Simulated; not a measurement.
# Zr2O: structure types compared, part 3 of 4

Which of 2 starting structures gives the lowest energy for Zr2O? Each is relaxed alike.

DFT PBE, scalar-relativistic, plane waves, PAW. The steps go on from the part before.

### 7 Coarse relaxation (candidate B)

input.yaml reads:

```yaml
crystal:
  lattice:
    - [-1.9598565514, 1.9598565514, 3.2143662719]
    - [1.9598565514, -1.9598565514, 3.2143662719]
    - [1.9598565514, 1.9598565514, -3.2143662719]
  atoms:
    - { symbol: Zr, position: [0.593, 0.593, 0.0] }
    - { symbol: Zr, position: [0.407, 0.407, 0.0] }
    - { symbol: O, position: [0.0, 0.0, 0.0] }
basis:
  ecutwfc: 420
kpoints:
  mp_grid: { grid: [6, 6, 6] }
hamiltonian:
  xc: pbe
scf:
  occupations: { method: gaussian, width: 0.1 }
  lower_state_search: "off"
output:
  forces: true
  stress: true
  eigenvalues: true
relax:
  adjacent_minimum: "off"
  f_tol: 0.04
  max_steps: 70
  cell: { stress_tol: 0.4 }
```

Launch:

```console
$ dft run input.yaml --threads 1 --pin off --max-ram 2560MiB --backend cpu --events-out ev --progress --plain --runs-dir out
```

Standard output:

```text
Warning: RAYON_NUM_THREADS=1 ignored (pool sized by the plan → 1); use --threads N
Engine: dft, x86_64-unknown-linux-gnu
Pseudopotentials: kind: paw
Pseudopotential: Zr, paw, valence charge 12, recommended cutoff 420 eV (normal), Zr.paw
Pseudopotential: O, paw, valence charge 6, recommended cutoff 420 eV (normal), O.paw
Functional definition: PBE
  parameter kappa = 0.804
  parameter beta = 0.06672455060314922
  exchange = pbe_x(kappa = kappa, mu = beta*pi^2/3)
  correlation = pbe_c(beta = beta)
Crystal: 3 atoms, lattice volume = 49.386 Å³
Basis set: ecut = 420 eV, 951 PW (Γ), exchange–correlation on 60×60×60 points (8 copies of the dense FFT grid, shifted against one another)
Bands: 19, of which v1, the nominal top of the filled ones, is band 15 counted from 1 (14 counted from 0)
Symmetry: 16 space group operations
Space group: I4/mmm (ITA 139), of the structure as read, at distance tolerance 3.7e-5 Å
k-points: 30 of 216
Non-local potential: Zr, projectors of the file, l = 0: 3, l = 1: 2, l = 2: 2, l = 3: 2
Non-local potential: O, projectors of the file, l = 0: 2, l = 1: 2, l = 2: 1
PAW form: soft (Blöchl's): semilocal exchange-correlation on the pseudo side does not see the compensation charge
PAW one-centre angular grid: Zr, 590 points (default); XC on 64 Gauss nodes
PAW one-centre angular grid: O, 110 points (default); XC on 64 Gauss nodes
Initial density: superposition of atomic densities (neutral atoms: chi_scale 0, normalization atom), corrected by the library's trained network
Initial wavefunctions: pseudopotential atomic-orbital guess
Functional: x = pbe(κ = 0.804, μ = 0.2195149727645171), c = pbe(β = 0.06672455060314922)
SCF iter   1: F=—  HF=-13508.871441 eV  |F-HF|=—  |Δ(HF+E_count)|=         —  Δρ=4.37e0  dr2=6.51e3  ethr=1.77e-3  ⟨swp⟩=48.4  Hψ=18404  notcnv=0  defer=11
preconditioner: auto → none  [insulator: Δε(μ)=2.325 eV  Ē_g=21.810 eV  σ=0.100 eV  W_gap=1.00  n_scr=14 (ndim 8)  ℏωp=25.9 eV  f_vac=0.415  D(μ)=0.00/eV (n_scr^D=0)  ε∞_Penn≈2.4]
SCF iter   2: F=—  HF=-9394.616958 eV  |F-HF|=—  |Δ(HF+E_count)|=    4.11e3  Δρ=1.84e0  dr2=9.75e2  ethr=1.77e-3  ⟨swp⟩=17.2  Hψ=11002  notcnv=0  defer=23
preconditioner: auto → LDOS  [metal: Δε(μ)=0.034 eV  Ē_g=16.935 eV  σ=0.100 eV  W_gap=0.19  n_scr=14 (ndim 8)  ℏωp=24.8 eV  f_vac=0.315  D(μ)=3.71/eV (n_scr^D=34)  β→1.0]
SCF iter   3: F=—  HF=-9070.601460 eV  |F-HF|=—  |Δ(HF+E_count)|=    3.24e2  Δρ=1.08e0  dr2=6.32e2  ethr=1.77e-3  ⟨swp⟩=10.8  Hψ=5581  notcnv=0  defer=9
SCF iter   4: F=—  HF=-8838.003605 eV  |F-HF|=—  |Δ(HF+E_count)|=    2.33e2  Δρ=3.29e-1  dr2=4.12e1  ethr=1.77e-3  ⟨swp⟩=9.1  Hψ=3818  notcnv=0  defer=4
SCF iter   5: F=—  HF=-8853.273926 eV  |F-HF|=—  |Δ(HF+E_count)|=    1.53e1  Δρ=3.84e-1  dr2=7.00e1  ethr=1.77e-3  ⟨swp⟩=6.3  Hψ=2074  notcnv=0  defer=2
SCF iter   6: F=—  HF=-8836.531959 eV  |F-HF|=—  |Δ(HF+E_count)|=    1.67e1  Δρ=1.39e-1  dr2=1.39e1  ethr=1.77e-3  ⟨swp⟩=5.4  Hψ=1742  notcnv=0
SCF iter   7: F=—  HF=-8835.049232 eV  |F-HF|=—  |Δ(HF+E_count)|=    1.48e0  Δρ=1.17e-1  dr2=6.41e0  ethr=1.77e-3  ⟨swp⟩=5.4  Hψ=1599  notcnv=0  defer=1
SCF iter   8: F=—  HF=-8834.390800 eV  |F-HF|=—  |Δ(HF+E_count)|=   6.58e-1  Δρ=3.76e-2  dr2=3.24e-1  ethr=1.77e-3  ⟨swp⟩=3.0  Hψ=1212  notcnv=0  defer=1
SCF iter   9: F=—  HF=-8834.449653 eV  |F-HF|=—  |Δ(HF+E_count)|=   5.89e-2  Δρ=3.80e-2  dr2=1.07e0  ethr=1.08e-3  ⟨swp⟩=3.1  Hψ=1066  notcnv=0  recentre
SCF iter  10: F=—  HF=-8834.342206 eV  |F-HF|=—  |Δ(HF+E_count)|=   1.07e-1  Δρ=1.63e-2  dr2=1.59e-1  ethr=1.08e-3  ⟨swp⟩=2.1  Hψ=928  notcnv=0
SCF iter  11: F=—  HF=-8834.322412 eV  |F-HF|=—  |Δ(HF+E_count)|=   1.98e-2  Δρ=9.41e-3  dr2=6.11e-2  ethr=5.28e-4  ⟨swp⟩=2.0  Hψ=724  notcnv=0
SCF iter  12: F=—  HF=-8834.320752 eV  |F-HF|=—  |Δ(HF+E_count)|=   1.66e-3  Δρ=9.17e-3  dr2=5.61e-2  ethr=2.04e-4  ⟨swp⟩=2.1  Hψ=782  notcnv=0
SCF iter  13: F=—  HF=-8834.315324 eV  |F-HF|=—  |Δ(HF+E_count)|=   5.43e-3  Δρ=3.22e-3  dr2=6.67e-3  ethr=1.87e-4  ⟨swp⟩=1.1  Hψ=788  notcnv=0
SCF iter  14: F=—  HF=-8834.314593 eV  |F-HF|=—  |Δ(HF+E_count)|=   7.31e-4  Δρ=7.92e-4  dr2=3.60e-4  ethr=2.22e-5  ⟨swp⟩=1.1  Hψ=596  notcnv=0
SCF iter  15: F=—  HF=-8834.314542 eV  |F-HF|=—  |Δ(HF+E_count)|=   5.13e-5  Δρ=2.05e-4  dr2=2.12e-5  ethr=1.20e-6  ⟨swp⟩=1.5  Hψ=594  notcnv=0
SCF iter  16: F=—  HF=-8834.314544 eV  |F-HF|=—  |Δ(HF+E_count)|=   1.62e-6  Δρ=2.76e-5  dr2=3.42e-7  ethr=7.05e-8  ⟨swp⟩=2.3  Hψ=833  notcnv=0
SCF iter  17: F=-8834.314544 eV  HF=-8834.314544 eV  |F-HF|=8.38e-9  |Δ(HF+E_count)|=   8.75e-8  Δρ=5.11e-6  dr2=1.15e-8  ethr=3.33e-10  ⟨swp⟩=9.4  Hψ=3849  notcnv=0
SCF 1 converged in 17 iterations: F = -8834.314544 eV  dr2 = 1.15e-8
relax step   1: F+E_penalty+E_count = -8834.31454373 eV  Δ(F+E_penalty+E_count) = +0.000e0 eV  max|allowed force component| = 4.136e2 eV/Å  Δτ_max = 0.0000 Å  P = +526.466 GPa  Ω = 49.386 Å³  (17 SCF iters, dr2 threshold 1.00e-7 eV, accepted)
[... from here on, the SCF cycles and remarks between the steps are left out ...]
relax step   2: F+E_penalty+E_count = -8917.80702129 eV  Δ(F+E_penalty+E_count) = -8.349e1 eV  max|allowed force component| = 7.111e1 eV/Å  Δτ_max = 0.1928 Å  P = +115.084 GPa  Ω = 50.215 Å³  energy of the carried Pulay correction = -5.617e-3 eV  (8 SCF iters, dr2 threshold 3.00e-7 eV, accepted)
relax step   3: F+E_penalty+E_count = -8924.06429300 eV  Δ(F+E_penalty+E_count) = -6.257e0 eV  max|allowed force component| = 4.147e1 eV/Å  Δτ_max = 0.0159 Å  P = +66.750 GPa  Ω = 51.137 Å³  energy of the carried Pulay correction = -1.175e-2 eV  (7 SCF iters, dr2 threshold 3.00e-7 eV, accepted)
relax step   4: F+E_penalty+E_count = -8929.08819155 eV  Δ(F+E_penalty+E_count) = -5.024e0 eV  max|allowed force component| = 1.779e1 eV/Å  Δτ_max = 0.0424 Å  P = +32.138 GPa  Ω = 48.416 Å³  energy of the carried Pulay correction = +6.689e-3 eV  (7 SCF iters, dr2 threshold 3.00e-7 eV, accepted)
relax step   5: F+E_penalty+E_count = -8931.22067543 eV  Δ(F+E_penalty+E_count) = -2.132e0 eV  max|allowed force component| = 8.265e0 eV/Å  Δτ_max = 0.0340 Å  P = +21.996 GPa  Ω = 45.242 Å³  energy of the carried Pulay correction = +2.955e-2 eV  (7 SCF iters, dr2 threshold 3.00e-7 eV, accepted)
relax step   6: F+E_penalty+E_count = -8932.28312279 eV  Δ(F+E_penalty+E_count) = -1.062e0 eV  max|allowed force component| = 3.792e0 eV/Å  Δτ_max = 0.0231 Å  P = +19.453 GPa  Ω = 43.772 Å³  energy of the carried Pulay correction = +4.066e-2 eV  (6 SCF iters, dr2 threshold 3.00e-7 eV, accepted)
relax step   7: F+E_penalty+E_count = -8932.89811750 eV  Δ(F+E_penalty+E_count) = -6.150e-1 eV  max|allowed force component| = 2.090e0 eV/Å  Δτ_max = 0.0133 Å  P = +15.125 GPa  Ω = 44.375 Å³  energy of the carried Pulay correction = +3.606e-2 eV  (7 SCF iters, dr2 threshold 3.00e-7 eV, accepted)
relax step   8: F+E_penalty+E_count = -8933.40074682 eV  Δ(F+E_penalty+E_count) = -5.026e-1 eV  max|allowed force component| = 4.627e-1 eV/Å  Δτ_max = 0.0188 Å  P = +10.793 GPa  Ω = 45.366 Å³  energy of the carried Pulay correction = +2.862e-2 eV  (7 SCF iters, dr2 threshold 3.00e-7 eV, accepted)
relax step   9: F+E_penalty+E_count = -8933.78271048 eV  Δ(F+E_penalty+E_count) = -3.820e-1 eV  max|allowed force component| = 1.862e-1 eV/Å  Δτ_max = 0.0090 Å  P = +5.910 GPa  Ω = 46.106 Å³  energy of the carried Pulay correction = +2.317e-2 eV  (6 SCF iters, dr2 threshold 3.00e-7 eV, accepted)
relax step  10: F+E_penalty+E_count = -8934.15618192 eV  Δ(F+E_penalty+E_count) = -3.735e-1 eV  max|allowed force component| = 2.881e-1 eV/Å  Δτ_max = 0.0093 Å  P = +4.520 GPa  Ω = 45.151 Å³  energy of the carried Pulay correction = +3.023e-2 eV  (6 SCF iters, dr2 threshold 3.00e-7 eV, accepted)
relax step  11: F+E_penalty+E_count = -8934.33640102 eV  Δ(F+E_penalty+E_count) = -1.802e-1 eV  max|allowed force component| = 4.389e-1 eV/Å  Δτ_max = 0.0229 Å  P = +1.078 GPa  Ω = 44.500 Å³  energy of the carried Pulay correction = +3.511e-2 eV  (6 SCF iters, dr2 threshold 3.00e-7 eV, accepted)
relax step  12: F+E_penalty+E_count = -8934.35101885 eV  Δ(F+E_penalty+E_count) = -1.462e-2 eV  max|allowed force component| = 1.318e-1 eV/Å  Δτ_max = 0.0034 Å  P = -0.001 GPa  Ω = 44.455 Å³  energy of the carried Pulay correction = +3.545e-2 eV  (6 SCF iters, dr2 threshold 3.00e-7 eV, accepted)
relax step  13: F+E_penalty+E_count = -8934.35276215 eV  Δ(F+E_penalty+E_count) = -1.743e-3 eV  max|allowed force component| = 6.845e-3 eV/Å  Δτ_max = 0.0014 Å  P = -0.503 GPa  Ω = 44.389 Å³  energy of the carried Pulay correction = +3.595e-2 eV  (6 SCF iters, dr2 threshold 3.00e-7 eV, accepted)
relax step  14: F+E_penalty+E_count = -8934.35368293 eV  Δ(F+E_penalty+E_count) = -9.208e-4 eV  max|allowed force component| = 1.851e-2 eV/Å  Δτ_max = 0.0003 Å  P = +0.157 GPa  Ω = 44.298 Å³  energy of the carried Pulay correction = +3.665e-2 eV  (5 SCF iters, dr2 threshold 3.00e-7 eV, accepted)
relax step  15: F+E_penalty+E_count = -8935.27845980 eV  Δ(F+E_penalty+E_count) = -9.248e-1 eV  max|allowed force component| = 2.462e-1 eV/Å  Δτ_max = 0.0000 Å  P = +13.139 GPa  Ω = 44.298 Å³  stress off target by 3.70e1 GPa  SCF on the basis re-selected at this cell (its energy is not comparable with the rows above)  (8 SCF iters)
relax step  16: F+E_penalty+E_count = -8935.57392765 eV  Δ(F+E_penalty+E_count) = -2.955e-1 eV  max|allowed force component| = 2.193e-1 eV/Å  Δτ_max = 0.0053 Å  P = +10.503 GPa  Ω = 44.561 Å³  energy of the carried Pulay correction = -5.283e-4 eV  (6 SCF iters, dr2 threshold 3.00e-7 eV, accepted)
relax step  17: F+E_penalty+E_count = -8935.77824739 eV  Δ(F+E_penalty+E_count) = -2.043e-1 eV  max|allowed force component| = 1.773e-1 eV/Å  Δτ_max = 0.0036 Å  P = +6.985 GPa  Ω = 45.163 Å³  energy of the carried Pulay correction = -1.724e-3 eV  (6 SCF iters, dr2 threshold 3.00e-7 eV, accepted)
relax step  18: F+E_penalty+E_count = -8935.89315468 eV  Δ(F+E_penalty+E_count) = -1.149e-1 eV  max|allowed force component| = 7.179e-2 eV/Å  Δτ_max = 0.0069 Å  P = +2.740 GPa  Ω = 46.067 Å³  energy of the carried Pulay correction = -3.487e-3 eV  (6 SCF iters, dr2 threshold 3.00e-7 eV, accepted)
relax step  19: F+E_penalty+E_count = -8935.94151107 eV  Δ(F+E_penalty+E_count) = -4.836e-2 eV  max|allowed force component| = 4.737e-2 eV/Å  Δτ_max = 0.0004 Å  P = -0.387 GPa  Ω = 46.760 Å³  energy of the carried Pulay correction = -4.816e-3 eV  (6 SCF iters, dr2 threshold 3.00e-7 eV, accepted)
relax step  20: F+E_penalty+E_count = -8935.94965465 eV  Δ(F+E_penalty+E_count) = -8.144e-3 eV  max|allowed force component| = 1.943e-2 eV/Å  Δτ_max = 0.0051 Å  P = -0.091 GPa  Ω = 46.483 Å³  energy of the carried Pulay correction = -4.289e-3 eV  (6 SCF iters, dr2 threshold 3.00e-7 eV, accepted)
relax step  21: F+E_penalty+E_count = -8935.94957978 eV  Δ(F+E_penalty+E_count) = +7.487e-5 eV  max|allowed force component| = 7.945e-2 eV/Å  Δτ_max = 0.0031 Å  P = +0.342 GPa  Ω = 46.387 Å³  energy of the carried Pulay correction = -4.105e-3 eV  (6 SCF iters, dr2 threshold 3.00e-7 eV, rejected (line search))
relax step  22: F+E_penalty+E_count = -8935.94977658 eV  Δ(F+E_penalty+E_count) = -1.219e-4 eV  max|allowed force component| = 3.574e-3 eV/Å  Δτ_max = 0.0007 Å  P = -0.058 GPa  Ω = 46.487 Å³  energy of the carried Pulay correction = -4.296e-3 eV  (6 SCF iters, accepted)
relax step  23: F+E_penalty+E_count = -8935.98234801 eV  Δ(F+E_penalty+E_count) = -3.257e-2 eV  max|allowed force component| = 1.800e-4 eV/Å  Δτ_max = 0.0000 Å  P = +0.725 GPa  Ω = 46.487 Å³  stress off target by 1.89e0 GPa  SCF on the basis re-selected at this cell (its energy is not comparable with the rows above)  (6 SCF iters)
relax step  24: F+E_penalty+E_count = -8935.98399527 eV  Δ(F+E_penalty+E_count) = -1.647e-3 eV  max|allowed force component| = 2.294e-2 eV/Å  Δτ_max = 0.0012 Å  P = +0.291 GPa  Ω = 46.597 Å³  energy of the carried Pulay correction = -1.986e-4 eV  (6 SCF iters, dr2 threshold 3.00e-7 eV, accepted)
relax step  25: F+E_penalty+E_count = -8935.98395135 eV  Δ(F+E_penalty+E_count) = +4.393e-5 eV  max|allowed force component| = 4.038e-4 eV/Å  Δτ_max = 0.0008 Å  P = -0.002 GPa  Ω = 46.696 Å³  energy of the carried Pulay correction = -3.877e-4 eV  (6 SCF iters, dr2 threshold 3.00e-7 eV, accepted)
relax step  26: F+E_penalty+E_count = -8935.98440881 eV  Δ(F+E_penalty+E_count) = -4.575e-4 eV  max|allowed force component| = 3.711e-4 eV/Å  Δτ_max = 0.0000 Å  P = +0.001 GPa  Ω = 46.696 Å³  stress off target by 3.40e-2 GPa  SCF on the basis re-selected at this cell (its energy is not comparable with the rows above)  (6 SCF iters)
basis re-selected at this cell: Δ(F+E_penalty+E_count) = -4.575e-4 eV, ΔP = +0.003 GPa vs the last step (what re-selecting the basis moved, of the pressure what is left beyond the Pulay correction that the steps carried, after the strain that the cell walked since its last selection, with what the two solves' SCF thresholds leave and, on support functions, any second-order correction that the steps lacked; it is no measure of the basis error at this ecutwfc). This SCF's stress stands 3.40e-2 GPa from its target on what of the cell is left free (relax.cell.stress_tol is 4.00e-1 GPa) and its largest allowed force component is 3.71e-4 eV/Å (relax.f_tol is 4.00e-2 eV/Å): within both
SCF converged after 6 iterations
Free energy (F): -8935.984409 eV
Harris-Foulkes:  -8935.984409 eV  (|F-HF|=0.00e0)
Internal energy: -8935.970256 eV  (E = F + TS)
E sigma→0 (E₀):  -8935.977332 eV
Entropy (-TS):   -0.014153 eV (-4.718 meV/atom)
Fermi energy:    15.694815 eV
--- Per-component energies (eV) ---
  E_band       = -122.622597
  E_kinetic    = 843.906976
  E_local      = -1359.528320  (includes V_loc(G=0)·N_el)
  E_nonlocal   = 209.482719
  E_hartree    = 429.024574
  E_xc         = -398.646004
  E_vxc        = -478.200979  (∫ρ·V_xc dr)
  E_paw        = -6066.024728  (= ΣΔE_a)
  E_vpaw       = -196.334565  (= ΣTr[D̂ρ^β])
  E_aug_tail   = 0.002428  (compensation charges beyond the density's cutoff)
  E_ewald      = -2594.187902
  E_smearing   = -0.014153  (= −TS)
  E_closure    = -0.000000  (closes the sum)
  Σ components = -8935.984409   (vs F -8935.984409, Δ=0.00e0)
--- Forces (eV/Å), atoms counted from 1 ---
  atom   1  Zr     0.00000000    -0.00000000     0.00037111
  atom   2  Zr     0.00000000     0.00000000    -0.00037111
  atom   3  O     -0.00000000     0.00000000    -0.00000000
  max |Σ_I F_I| component: 2.17e-19 eV/Å
--- Stress (GPa, compression-positive) ---
       -0.015094       0.000000      -0.000000
        0.000000      -0.015094       0.000000
        0.000000      -0.000000       0.033951
  P = ⅓ Tr σ = 0.0013 GPa (0.013 kbar)
--- Band table (eV; the first three rows and the last of 30) ---
  k-point 0: bands = ["-33.1526", "-33.0096", "-11.7484", "-10.6331", "-10.6049", "-10.6049", "-10.5422", "-10.5422", "-3.7220", "9.3425", "11.5845", "11.5845", "12.3604", "13.8485", "14.2966", "15.1628", "15.7638", "18.8447", "18.8447"]
  k-point 1: bands = ["-33.0740", "-32.9531", "-11.5785", "-10.9150", "-10.8985", "-10.8744", "-10.7946", "-10.5826", "-3.5260", "9.9360", "10.6473", "10.7661", "13.5877", "14.9339", "15.9447", "15.9633", "15.9687", "17.8217", "18.3116"]
  k-point 2: bands = ["-32.9166", "-32.8414", "-11.5063", "-11.3793", "-11.2703", "-11.2688", "-11.2219", "-10.6152", "-3.3181", "9.7077", "9.7811", "10.0475", "13.7006", "15.5344", "15.8696", "15.9364", "17.5145", "18.8354", "19.3849"]
  k-point 29: bands = ["-33.0949", "-33.0684", "-11.2748", "-11.1587", "-10.6569", "-10.6569", "-10.4888", "-10.4888", "-3.6615", "9.0329", "11.5421", "11.5421", "13.1319", "13.4508", "14.3639", "14.8314", "17.9051", "18.2442", "18.8038"]
--- Relaxed structure (23 steps of the walk, 22 accepted, 3 SCFs on fresh bases) ---
  F+E_penalty+E_count = -8935.98440881 eV   max|allowed force component| = 3.711e-4 eV/Å   (the final SCF, on the basis selected at the relaxed cell)
  cell:  # Å, volume = 46.6960 Å³
    - [-1.461585160925469, 1.461585160925469, 5.464759623323998]
    - [1.461585160925469, -1.461585160925469, 5.464759623323998]
    - [1.461585160925469, 1.461585160925469, -5.464759623323998]
  atoms:
    - { symbol: Zr, position: [0.637172448777632, 0.637172448777632, 5.113415070195911e-33] }
    - { symbol: Zr, position: [0.3628275512223682, 0.3628275512223682, 5.5172795532815706e-33] }
    - { symbol: O, position: [5.079159104155384e-18, 5.079159104155374e-18, -9.598933764224389e-33] }
```

It took 53 s on 1 thread of Intel Xeon Platinum 8488C (Sapphire Rapids), shared host; peak memory 0.42 GiB.

Relaxation path:

| step | E - E(step 1) (eV/cell) | largest force component (eV/Å) | pressure (GPa) | volume (Å³) |
| --- | --- | --- | --- | --- |
| 1 | 0.0000 | 413.6004 | 526.47 | 49.39 |
| 2 | -83.4925 | 71.1107 | 115.08 | 50.22 |
| 3 | -89.7497 | 41.4659 | 66.75 | 51.14 |
| 4 | -94.7736 | 17.7863 | 32.14 | 48.42 |
| 5 | -96.9061 | 8.2649 | 22.00 | 45.24 |
| 6 | -97.9686 | 3.7919 | 19.45 | 43.77 |
| 7 | -98.5836 | 2.0904 | 15.13 | 44.38 |
| 8 | -99.0862 | 0.4627 | 10.79 | 45.37 |
| 9 | -99.4682 | 0.1862 | 5.91 | 46.11 |
| 10 | -99.8416 | 0.2881 | 4.52 | 45.15 |
| 11 | -100.0219 | 0.4389 | 1.08 | 44.50 |
| 12 | -100.0365 | 0.1318 | 0.00 | 44.46 |
| 13 | -100.0382 | 0.0068 | -0.50 | 44.39 |
| 14 | -100.0391 | 0.0185 | 0.16 | 44.30 |
| 15 | -100.9639 | 0.2462 | 13.14 | 44.30 |
| 16 | -101.2594 | 0.2193 | 10.50 | 44.56 |
| 17 | -101.4637 | 0.1773 | 6.98 | 45.16 |
| 18 | -101.5786 | 0.0718 | 2.74 | 46.07 |
| 19 | -101.6270 | 0.0474 | -0.39 | 46.76 |
| 20 | -101.6351 | 0.0194 | -0.09 | 46.48 |
| 21 | -101.6350 | 0.0795 | 0.34 | 46.39 |
| 22 | -101.6352 | 0.0036 | -0.06 | 46.49 |
| 23 | -101.6678 | 0.0002 | 0.72 | 46.49 |
| 24 | -101.6695 | 0.0229 | 0.29 | 46.60 |
| 25 | -101.6694 | 0.0004 | 0.00 | 46.70 |
| 26 | -101.6699 | 0.0004 | 0.00 | 46.70 |

Step 1 is the start. Steps 15, 23, 26 each repeat the geometry before them on a plane-wave basis chosen anew, so the energy can jump there without any move. Step 21 was tried and not accepted.

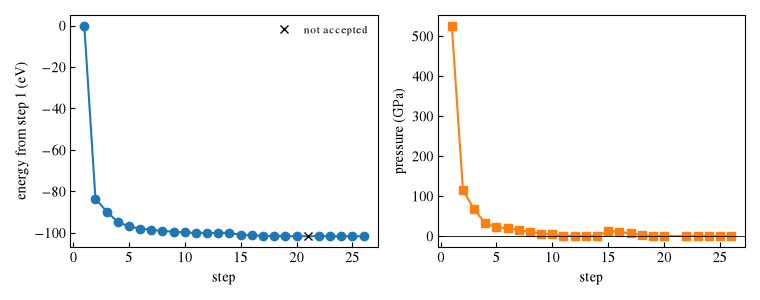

Energy and pressure along the relaxation.

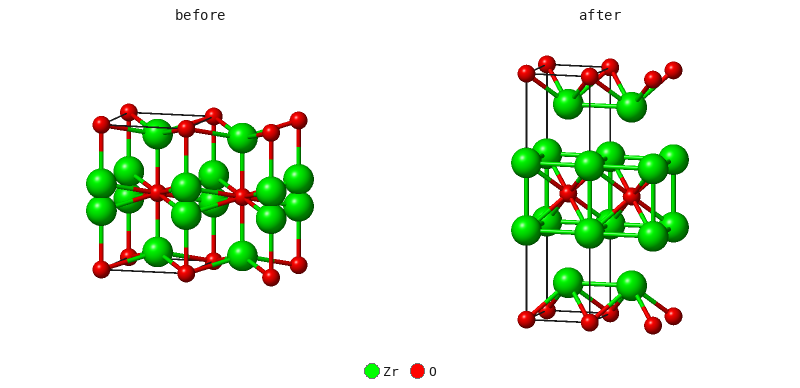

Before and after, at one scale.

Lengths and angles in the start's conventional setting:

|  | before | after | change |
| --- | --- | --- | --- |
| a (Å) | 3.920 | 2.923 | -25.4 % |
| b (Å) | 3.920 | 2.923 | -25.4 % |
| c (Å) | 6.429 | 10.930 | +70.0 % |
| volume (Å³/atom) | 16.46 | 15.57 | -5.4 % |
| shortest distance (Å) | 1.196 | 2.553 | +113.5 % |
| space group (0.01 Å) | I4/mmm | I4/mmm | same |

Forces and stress were held to the start's 16 operations: a distortion of lower symmetry was not tested.

[end of part 3 of 4]
